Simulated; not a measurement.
**Zn₄O₅: geometry relaxation (part 3 of 4)**

Continued. System: Zn₄O₅ (slab, 27 atoms in the cell). Method: DFT PBE+D3(BJ), scalar-relativistic, plane waves, PAW, no spin polarisation; cutoff 420 eV, 3×3×1 k-mesh, Gaussian smearing of 0.05 eV. The structure derives from an entry of the Crystallography Open Database. The input holds or restrains some coordinates. It belongs to a series of runs on one base structure; here: 1 O3 a cell, flat, over a bridge O-Zn site.

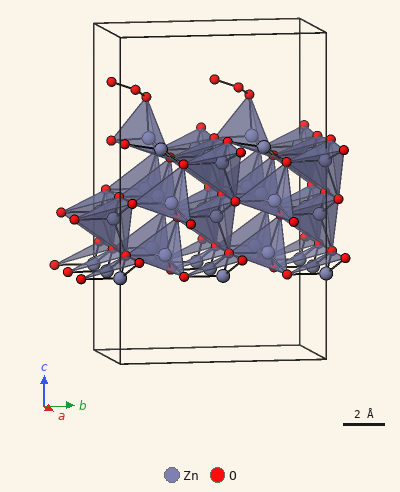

The geometry at step 10 of the log (polyhedral view of the 1 × 2 repeat of the cell, with the vacuum cut short, seen slightly off an axis; polyhedra are completed across the faces of the cell).

Output, continued:
```
  k-point 2: bands = ["-28.1242", "-21.2453", "-18.9967", "-18.8326", "-18.8086", "-18.6765", "-18.5148", "-18.3851", "-18.2735", "-18.2171", "-18.0625", "-17.7379", "-17.1394", "-17.0503", "-14.5524", "-9.4788", "-8.8822", "-8.6857", "-7.1906", "-7.1771", "-7.1386", "-7.1260", "-7.0680", "-6.9755", "-6.9104", "-6.8696", "-6.8624", "-6.7888", "-6.7530", "-6.7347", "-6.7190", "-6.6984", "-6.6277", "-6.5997", "-6.5369", "-6.5256", "-6.5010", "-6.4762", "-6.4607", "-6.4424", "-6.4179", "-6.3852", "-6.3663", "-6.3491", "-6.3146", "-6.2667", "-6.2354", "-6.1684", "-6.0805", "-6.0439", "-6.0275", "-5.9667", "-5.9365", "-5.8608", "-5.8537", "-5.8336", "-5.7984", "-5.7874", "-5.7384", "-5.7155", "-5.6915", "-5.6392", "-5.6340", "-5.5949", "-5.5493", "-5.5253", "-5.5068", "-5.4904", "-5.4273", "-5.4021", "-5.3599", "-5.3150", "-5.2706", "-5.2606", "-5.2201", "-5.2099", "-5.1892", "-5.1328", "-5.1101", "-5.0181", "-4.9968", "-4.9069", "-4.8111", "-4.7162", "-4.6056", "-4.3714", "-4.3039", "-4.1748", "-4.0323", "-3.8990", "-3.7229", "-3.6292", "-3.5944", "-3.4652", "-3.3615", "-3.3064", "-3.1898", "-3.1118", "-2.9858", "-2.8623", "-2.8182", "-2.5992", "-2.5023", "-2.3305", "-2.2327", "-2.1831", "-2.0785", "-1.9808", "-1.8657", "-1.7794", "-1.6989", "-1.6496", "-1.5358", "-1.4436", "-1.3848", "-1.3369", "-1.2156", "-0.5618", "0.7189", "1.7525", "1.8416", "2.9695", "3.2676", "3.9012", "4.2234", "4.5677", "4.8347", "5.2289", "5.4262", "5.5506", "5.6861", "5.8364", "6.0778", "6.2219", "6.2941", "6.5066", "6.5753", "6.6512", "6.7678", "6.9022", "6.9602", "7.0648", "7.1663", "7.2163"]
  k-point 4: bands = ["-28.1228", "-21.2558", "-18.9057", "-18.7819", "-18.7600", "-18.6341", "-18.4895", "-18.3886", "-18.3673", "-18.2827", "-18.0912", "-17.7545", "-17.1538", "-17.0491", "-14.5293", "-9.5122", "-8.8896", "-8.6461", "-7.2516", "-7.2117", "-7.1837", "-7.1659", "-7.1272", "-7.0780", "-7.0735", "-7.0512", "-7.0190", "-6.9822", "-6.8947", "-6.8206", "-6.8090", "-6.7602", "-6.7321", "-6.6448", "-6.6248", "-6.6098", "-6.6025", "-6.5746", "-6.5327", "-6.4970", "-6.4749", "-6.4412", "-6.4246", "-6.4026", "-6.3837", "-6.3583", "-6.3502", "-6.2965", "-6.2578", "-6.2147", "-6.1835", "-6.0873", "-6.0116", "-5.9899", "-5.9370", "-5.8926", "-5.8331", "-5.8062", "-5.7459", "-5.7358", "-5.7078", "-5.6747", "-5.6170", "-5.5820", "-5.5570", "-5.5438", "-5.5335", "-5.4899", "-5.4568", "-5.4167", "-5.4015", "-5.3532", "-5.3277", "-5.2816", "-5.2254", "-5.1927", "-5.1476", "-5.1287", "-4.7494", "-4.6900", "-4.6041", "-4.4937", "-4.3630", "-4.3026", "-4.2641", "-4.1617", "-4.0937", "-3.9069", "-3.7857", "-3.7041", "-3.5090", "-3.3322", "-3.1866", "-3.1513", "-3.0953", "-2.9799", "-2.9178", "-2.8522", "-2.8066", "-2.7631", "-2.6912", "-2.5996", "-2.5343", "-2.5004", "-2.3041", "-2.2245", "-2.1550", "-2.0451", "-2.0106", "-1.9926", "-1.8358", "-1.7684", "-1.7322", "-1.5288", "-1.4714", "-1.4199", "-1.2757", "-0.5727", "1.4281", "2.2127", "2.4901", "3.3709", "3.6069", "3.9383", "4.2524", "4.3414", "4.7191", "4.9657", "5.0918", "5.2368", "5.4590", "5.6382", "5.7202", "5.8482", "6.1416", "6.1849", "6.4038", "6.5038", "6.6937", "6.8803", "7.0326", "7.1018", "7.3072", "7.4153"]
--- Relaxed structure (22 steps of the walk, 21 accepted, 0 SCFs on fresh bases) ---
  F+E_penalty+E_count = -48336.22039462 eV   max|allowed force component| = 2.917e-2 eV/Å
  atoms:
    - { symbol: Zn, position: [0.5, 0.9983827816000002, 0.3255082889] }
    - { symbol: Zn, position: [0.0, 0.9983827816000002, 0.3255082889] }
    - { symbol: O, position: [0.5, 0.6195172184000001, 0.3255082889] }
    - { symbol: O, position: [0.0, 0.6195172184000001, 0.3255082889] }
    - { symbol: Zn, position: [0.75, 0.4983827816000001, 0.3637377674999999] }
    - { symbol: Zn, position: [0.25, 0.4983827816000001, 0.3637377674999999] }
    - { symbol: O, position: [0.75, 0.11951721840000001, 0.3637377674999999] }
    - { symbol: O, position: [0.25, 0.11951721840000001, 0.3637377674999999] }
    - { symbol: Zn, position: [0.75, 0.9983827816000002, 0.4401967246] }
    - { symbol: Zn, position: [0.25, 0.9983827816000002, 0.4401967246] }
    - { symbol: O, position: [0.75, 0.6195172184000001, 0.4401967246] }
    - { symbol: O, position: [0.25, 0.6195172184000001, 0.4401967246] }
    - { symbol: Zn, position: [0.0014435383609744058, 0.4981854909987622, 0.47725874594904255] }
    - { symbol: Zn, position: [0.49897699597035855, 0.49683082351380714, 0.47645504018999896] }
    - { symbol: O, position: [-0.0004493967777821773, 0.11949076519902363, 0.4773275671186218] }
    - { symbol: O, position: [0.49989103777576654, 0.11890634962664497, 0.4774112028121274] }
    - { symbol: Zn, position: [-0.005600988886304608, 1.0007387720577483, 0.5566092016544365] }
    - { symbol: Zn, position: [0.5054869842971872, 0.999379142705807, 0.5565403691616868] }
    - { symbol: O, position: [0.002441042970856585, 0.6220628918460762, 0.555537784199308] }
    - { symbol: O, position: [0.5002432732918675, 0.6224537971398125, 0.5538501161531677] }
    - { symbol: Zn, position: [0.2525915733468333, 0.4904700131538928, 0.5899102816422209] }
    - { symbol: Zn, position: [0.750126012893334, 0.4691274733202574, 0.5806414161900273] }
    - { symbol: O, position: [0.25015027538954915, 0.12201961085129638, 0.5863253024315028] }
    - { symbol: O, position: [0.7492816101891308, 0.11796181136767524, 0.5921853378006662] }
    - { symbol: O, position: [0.33905274379134165, 0.5416597774131755, 0.6696639611799265] }
    - { symbol: O, position: [0.3280192973618646, 0.30448960930176466, 0.6928643130672596] }
    - { symbol: O, position: [0.18109322650288007, 0.17019023678388592, 0.6757009193295855] }
```

Trajectory as extended XYZ (Å, eV, eV/Å), 8 of the 22 frames kept, from step=1 to step=22:
```
27
Lattice="6.5095 0.0000 0.0000 0.0000 5.2564 0.0000 0.0000 0.0000 24.5769" Properties=species:S:1:pos:R:3:forces:R:3 step=1 energy=-48335.54816
Zn    3.2547    5.2479    8.0000   -0.0010  -1.3428   1.1315
Zn    0.0000    5.2479    8.0000    0.0011  -1.3428   1.1317
O     3.2547    3.2564    8.0000    0.0002   0.7137   0.1346
O     0.0000    3.2564    8.0000   -0.0004   0.7137   0.1347
Zn    4.8821    2.6197    8.9396   -0.0001   0.6687  -0.8513
Zn    1.6274    2.6197    8.9396    0.0002   0.6678  -0.8508
O     4.8821    0.6282    8.9396   -0.0003   0.0650  -0.9686
O     1.6274    0.6282    8.9396   -0.0001   0.0651  -0.9734
Zn    4.8821    5.2479   10.8187    0.0023  -0.1692   0.3132
Zn    1.6274    5.2479   10.8187   -0.0016  -0.1669   0.3057
O     4.8821    3.2564   10.8187   -0.0027   0.0535   0.2378
O     1.6274    3.2564   10.8187    0.0020   0.0517   0.2401
Zn    0.0000    2.5978   11.6914   -0.0015   0.0267   0.0401
Zn    3.2547    2.5978   11.6914    0.0014   0.0261   0.0306
O     0.0000    0.6149   11.7420    0.0138  -0.0008   0.0147
O     3.2547    0.6149   11.7420   -0.0180   0.0005   0.0181
Zn    0.0000    5.2359   13.7216   -0.0496  -0.0337   0.0855
Zn    3.2547    5.2359   13.7216    0.0801  -0.0645  -0.0337
O     0.0000    3.2490   13.6311    0.0078  -0.0015  -0.0765
O     3.2547    3.2490   13.6311   -0.0114   0.0113  -0.0608
Zn    1.6274    2.4131   14.2386   -0.0401   0.1656   0.2183
Zn    4.8821    2.4131   14.2386    0.0251   0.0201   0.0839
O     1.6274    0.5821   14.5626   -0.0629  -0.1601  -0.3552
O     4.8821    0.5821   14.5626   -0.0190   0.0022  -0.1002
O     1.6274    1.4976   17.0826    1.4327  -1.1467  -0.1009
O     2.8556    0.9135   17.0826   -0.8396   1.9471   0.2185
O     2.9538   -0.3170   17.0826   -0.5188  -0.7699   0.0312
27
Lattice="6.5095 0.0000 0.0000 0.0000 5.2564 0.0000 0.0000 0.0000 24.5769" Properties=species:S:1:pos:R:3:forces:R:3 step=4 energy=-48335.65783
Zn    3.2547    5.2479    8.0000   -0.0008  -1.3410   1.1342
Zn    0.0000    5.2479    8.0000    0.0007  -1.3408   1.1333
O     3.2547    3.2564    8.0000    0.0012   0.7136   0.1352
O     0.0000    3.2564    8.0000   -0.0011   0.7133   0.1354
Zn    4.8821    2.6197    8.9396    0.0000   0.6651  -0.8505
Zn    1.6274    2.6197    8.9396   -0.0001   0.6659  -0.8471
O     4.8821    0.6282    8.9396    0.0025   0.0657  -0.9778
O     1.6274    0.6282    8.9396   -0.0022   0.0655  -0.9795
Zn    4.8821    5.2479   10.8187    0.0117  -0.1649   0.2744
Zn    1.6274    5.2479   10.8187   -0.0122  -0.1643   0.2916
O     4.8821    3.2564   10.8187    0.0056   0.0534   0.2695
O     1.6274    3.2564   10.8187   -0.0050   0.0537   0.2578
Zn    0.0005    2.5997   11.6961    0.0139   0.0048   0.0328
Zn    3.2543    2.6007   11.6953   -0.0145   0.0057   0.0360
O    -0.0004    0.6160   11.7397   -0.0003  -0.0111   0.0096
O     3.2551    0.6180   11.7342    0.0046  -0.0172   0.0049
Zn   -0.0135    5.2259   13.7116   -0.0257   0.0049   0.0555
Zn    3.2676    5.2238   13.6998    0.0267  -0.0119  -0.0105
O     0.0025    3.2418   13.6371   -0.0143   0.0016  -0.0284
O     3.2523    3.2403   13.6369    0.0229   0.0003  -0.0382
Zn    1.6267    2.4259   14.2877   -0.0098   0.0825   0.1670
Zn    4.8827    2.4153   14.2550    0.0075   0.0186   0.0262
O     1.6295    0.5740   14.5038    0.0152  -0.0802  -0.1689
O     4.8787    0.5805   14.5544   -0.0008  -0.0072  -0.0323
O     1.6751    1.5939   16.9669    1.2427  -0.4739   0.2378
O     2.8545    0.9971   17.2222   -1.3051   0.5706  -0.3951
O     2.8667   -0.2570   17.1251    0.0367  -0.0725   0.1272
27
Lattice="6.5095 0.0000 0.0000 0.0000 5.2564 0.0000 0.0000 0.0000 24.5769" Properties=species:S:1:pos:R:3:forces:R:3 step=7 energy=-48335.77936
Zn    3.2547    5.2479    8.0000    0.0032  -1.3386   1.1378
Zn    0.0000    5.2479    8.0000   -0.0032  -1.3388   1.1372
O     3.2547    3.2564    8.0000   -0.0003   0.7139   0.1330
O     0.0000    3.2564    8.0000    0.0005   0.7139   0.1321
Zn    4.8821    2.6197    8.9396    0.0018   0.6632  -0.8229
Zn    1.6274    2.6197    8.9396   -0.0014   0.6652  -0.8341
O     4.8821    0.6282    8.9396    0.0027   0.0663  -0.9954
O     1.6274    0.6282    8.9396   -0.0028   0.0658  -0.9810
Zn    4.8821    5.2479   10.8187    0.0359  -0.1831   0.2136
Zn    1.6274    5.2479   10.8187   -0.0338  -0.1621   0.2850
O     4.8821    3.2564   10.8187    0.0245   0.0140   0.3611
O     1.6274    3.2564   10.8187   -0.0108   0.0481   0.2868
Zn    0.0063    2.6014   11.7120   -0.0077   0.0054   0.0227
Zn    3.2494    2.6032   11.7082    0.0062   0.0027   0.0150
O    -0.0029    0.6159   11.7366   -0.0048  -0.0033  -0.0037
O     3.2576    0.6189   11.7264    0.0023  -0.0070  -0.0014
Zn   -0.0264    5.2226   13.7018    0.0176   0.0040  -0.0015
Zn    3.2879    5.2159   13.6733   -0.0155   0.0008  -0.0008
O     0.0145    3.2353   13.6579    0.0012  -0.0094   0.0034
O     3.2531    3.2320   13.6480    0.0199   0.0108  -0.0126
Zn    1.6349    2.4508   14.3923    0.0229   0.0468   0.0234
Zn    4.8883    2.4204   14.2696    0.0059   0.0330  -0.0286
O     1.6354    0.5688   14.4239   -0.0584  -0.0849  -0.1105
O     4.8781    0.5826   14.5539    0.0097  -0.0434   0.0040
O     1.7550    1.8354   16.6586   -0.0875  -0.0158  -0.0188
O     2.8142    1.1646   17.0118    0.1336  -0.6026   0.1496
O     2.6443   -0.0882   17.2611   -0.0614   0.7359  -0.0895
27
Lattice="6.5095 0.0000 0.0000 0.0000 5.2564 0.0000 0.0000 0.0000 24.5769" Properties=species:S:1:pos:R:3:forces:R:3 step=10 energy=-48335.87813
Zn    3.2547    5.2479    8.0000    0.0051  -1.3182   1.1515
Zn    0.0000    5.2479    8.0000   -0.0051  -1.3191   1.1502
O     3.2547    3.2564    8.0000   -0.0008   0.7101   0.1151
O     0.0000    3.2564    8.0000    0.0017   0.7110   0.1124
Zn    4.8821    2.6197    8.9396    0.0055   0.6581  -0.7506
Zn    1.6274    2.6197    8.9396   -0.0039   0.6596  -0.7724
O     4.8821    0.6282    8.9396    0.0025   0.0697  -1.0523
O     1.6274    0.6282    8.9396   -0.0031   0.0686  -1.0309
Zn    4.8821    5.2479   10.8187    0.0301  -0.2014   0.2169
Zn    1.6274    5.2479   10.8187   -0.0309  -0.1734   0.3033
O     4.8821    3.2564   10.8187    0.0669  -0.0234   0.3302
O     1.6274    3.2564   10.8187   -0.0137   0.0390   0.2059
Zn    0.0124    2.6032   11.7234   -0.0246  -0.0345  -0.0413
Zn    3.2464    2.6022   11.7133    0.0139  -0.0331  -0.0217
O    -0.0031    0.6144   11.7272   -0.0381   0.0122  -0.0254
O     3.2574    0.6156   11.7173    0.0309   0.0146  -0.0080
Zn   -0.0294    5.2029   13.6862   -0.0148   0.0327  -0.0175
Zn    3.2865    5.2009   13.6651    0.0075   0.0556   0.0271
O     0.0369    3.2203   13.6545   -0.0481  -0.0284   0.0072
O     3.2639    3.2225   13.6312    0.0420  -0.0772   0.0496
Zn    1.6512    2.4588   14.4541    0.0333  -0.1559  -0.0062
Zn    4.9046    2.4078   14.2459   -0.0411  -0.0719   0.0032
O     1.6267    0.5528   14.3695    0.0956   0.1683   0.0753
O     4.8824    0.5612   14.5468   -0.0595   0.0909  -0.0308
O     1.7421    2.3160   16.5371    0.0700   0.1127   0.0533
O     2.7418    1.5551   17.0265   -0.1395   0.0412  -0.0537
O     2.4001    0.4089   17.4146    0.0182  -0.0077   0.0097
27
Lattice="6.5095 0.0000 0.0000 0.0000 5.2564 0.0000 0.0000 0.0000 24.5769" Properties=species:S:1:pos:R:3:forces:R:3 step=13 energy=-48335.99614
Zn    3.2547    5.2479    8.0000    0.0014  -1.3220   1.1509
Zn    0.0000    5.2479    8.0000   -0.0018  -1.3217   1.1491
O     3.2547    3.2564    8.0000    0.0012   0.7112   0.1089
O     0.0000    3.2564    8.0000   -0.0004   0.7117   0.1080
Zn    4.8821    2.6197    8.9396    0.0021   0.6650  -0.7396
Zn    1.6274    2.6197    8.9396   -0.0011   0.6653  -0.7543
O     4.8821    0.6282    8.9396    0.0043   0.0688  -1.0351
O     1.6274    0.6282    8.9396   -0.0025   0.0677  -1.0292
Zn    4.8821    5.2479   10.8187    0.0204  -0.1997   0.2887
Zn    1.6274    5.2479   10.8187   -0.0109  -0.1804   0.3202
O     4.8821    3.2564   10.8187    0.0318  -0.0221   0.3098
O     1.6274    3.2564   10.8187   -0.0007   0.0367   0.1906
Zn    0.0101    2.6040   11.7226   -0.0021   0.0126   0.0049
Zn    3.2455    2.6002   11.7186    0.0141   0.0071  -0.0020
O    -0.0008    0.6170   11.7324    0.0005  -0.0007   0.0316
O     3.2566    0.6147   11.7257    0.0030   0.0052   0.0263
Zn   -0.0053    5.2289   13.7071   -0.0424   0.0098  -0.0179
Zn    3.2795    5.2180   13.6934    0.0549   0.0275  -0.0123
O     0.0371    3.2447   13.6469   -0.0052  -0.0210  -0.0211
O     3.2633    3.2371   13.6329   -0.0071  -0.0336   0.0106
Zn    1.6486    2.4898   14.4809   -0.0840   0.0047   0.1443
Zn    4.9068    2.4294   14.2449   -0.0195  -0.0110   0.0065
O     1.6411    0.5998   14.4400    0.0697   0.0018   0.0279
O     4.8887    0.5874   14.5417   -0.0148   0.0315  -0.0173
O     1.7535    2.8648   16.5272    0.4193  -0.1378   0.0421
O     2.5714    1.9409   17.1203   -0.7387  -0.4580  -0.0782
O     2.0783    0.7697   17.2257    0.3005   0.6722  -0.2156
27
Lattice="6.5095 0.0000 0.0000 0.0000 5.2564 0.0000 0.0000 0.0000 24.5769" Properties=species:S:1:pos:R:3:forces:R:3 step=16 energy=-48336.14591
Zn    3.2547    5.2479    8.0000   -0.0007  -1.3409   1.1408
Zn    0.0000    5.2479    8.0000    0.0005  -1.3402   1.1397
O     3.2547    3.2564    8.0000    0.0013   0.7166   0.1170
O     0.0000    3.2564    8.0000   -0.0020   0.7171   0.1161
Zn    4.8821    2.6197    8.9396    0.0040   0.6732  -0.7758
Zn    1.6274    2.6197    8.9396   -0.0026   0.6729  -0.7866
O     4.8821    0.6282    8.9396    0.0053   0.0661  -0.9846
O     1.6274    0.6282    8.9396   -0.0025   0.0653  -0.9879
Zn    4.8821    5.2479   10.8187    0.0452  -0.1878   0.2786
Zn    1.6274    5.2479   10.8187   -0.0158  -0.1740   0.2979
O     4.8821    3.2564   10.8187    0.0361   0.0167   0.3122
O     1.6274    3.2564   10.8187   -0.0148   0.0682   0.1969
Zn    0.0097    2.6123   11.7241    0.0028   0.0103  -0.0055
Zn    3.2462    2.6064   11.7152    0.0021   0.0056  -0.0170
O     0.0013    0.6226   11.7414    0.0079  -0.0024   0.0235
O     3.2568    0.6201   11.7312   -0.0104   0.0015   0.0220
Zn   -0.0033    5.2561   13.7102   -0.0181  -0.0139  -0.0305
Zn    3.2982    5.2406   13.6901    0.0246  -0.0151  -0.0323
O     0.0261    3.2691   13.6418    0.0017  -0.0001  -0.0029
O     3.2532    3.2570   13.6200   -0.0041   0.0284  -0.0142
Zn    1.6358    2.5411   14.4971   -0.0096   0.1227   0.0442
Zn    4.8932    2.4596   14.2445   -0.0070   0.0164   0.0104
O     1.6568    0.6392   14.4489    0.0288  -0.0660   0.0160
O     4.8949    0.6191   14.5475   -0.0020  -0.0014   0.0186
O     1.9858    3.0466   16.4458    0.1466  -0.3461   0.1754
O     2.3947    1.8783   17.0673   -0.4268  -0.2535  -0.3457
O     1.6624    0.8639   16.8386    0.2074   0.5601   0.0725
27
Lattice="6.5095 0.0000 0.0000 0.0000 5.2564 0.0000 0.0000 0.0000 24.5769" Properties=species:S:1:pos:R:3:forces:R:3 step=19 energy=-48336.20259
Zn    3.2547    5.2479    8.0000    0.0013  -1.3464   1.1357
Zn    0.0000    5.2479    8.0000    0.0001  -1.3480   1.1378
O     3.2547    3.2564    8.0000   -0.0004   0.7171   0.1272
O     0.0000    3.2564    8.0000   -0.0011   0.7190   0.1229
Zn    4.8821    2.6197    8.9396    0.0107   0.6714  -0.7994
Zn    1.6274    2.6197    8.9396   -0.0086   0.6719  -0.8104
O     4.8821    0.6282    8.9396   -0.0074   0.0648  -0.9745
O     1.6274    0.6282    8.9396    0.0004   0.0644  -0.9708
Zn    4.8821    5.2479   10.8187    0.0057  -0.1753   0.2240
Zn    1.6274    5.2479   10.8187   -0.0364  -0.1579   0.2792
O     4.8821    3.2564   10.8187    0.0604   0.0527   0.3318
O     1.6274    3.2564   10.8187   -0.0565   0.0885   0.2516
Zn    0.0080    2.6201   11.7337    0.0101  -0.0128  -0.0468
Zn    3.2487    2.6139   11.7120   -0.0063  -0.0172  -0.0286
O    -0.0035    0.6294   11.7326   -0.0097   0.0048   0.0148
O     3.2536    0.6278   11.7328    0.0172  -0.0028   0.0070
Zn   -0.0492    5.2693   13.6920    0.0454   0.0097  -0.1302
Zn    3.2925    5.2594   13.6845   -0.0426   0.0147  -0.1326
O     0.0074    3.2847   13.6508    0.0066  -0.0606   0.0942
O     3.2531    3.2840   13.6096   -0.0138  -0.0602   0.1029
Zn    1.6362    2.5958   14.5032    0.0202  -0.0078  -0.0599
Zn    4.8771    2.4866   14.2923   -0.0027   0.0214  -0.0951
O     1.6253    0.6547   14.3813    0.0256   0.0941   0.1029
O     4.8701    0.6390   14.5524    0.0165   0.0161   0.1253
O     2.1661    2.8390   16.4870    0.0721   0.4302  -0.2004
O     2.0993    1.5908   17.0234    0.6498   0.1507   0.4277
O     1.1773    0.8917   16.5683   -0.7560  -0.6002  -0.2385
```

Time and hardware: a run of the PBE+D3(BJ) relaxation behind this (27 atoms in its input) took 5.2 min of wall time on 8 threads of Intel Xeon Platinum 8259CL (Skylake/Cascade Lake), with a peak memory of 2.8 GiB. The command was `dft run input.yaml --threads 8 --pin off --max-ram 20480MiB --backend cpu --events-out ev --progress --plain --runs-dir out`. The host was shared, and the program was a development build.
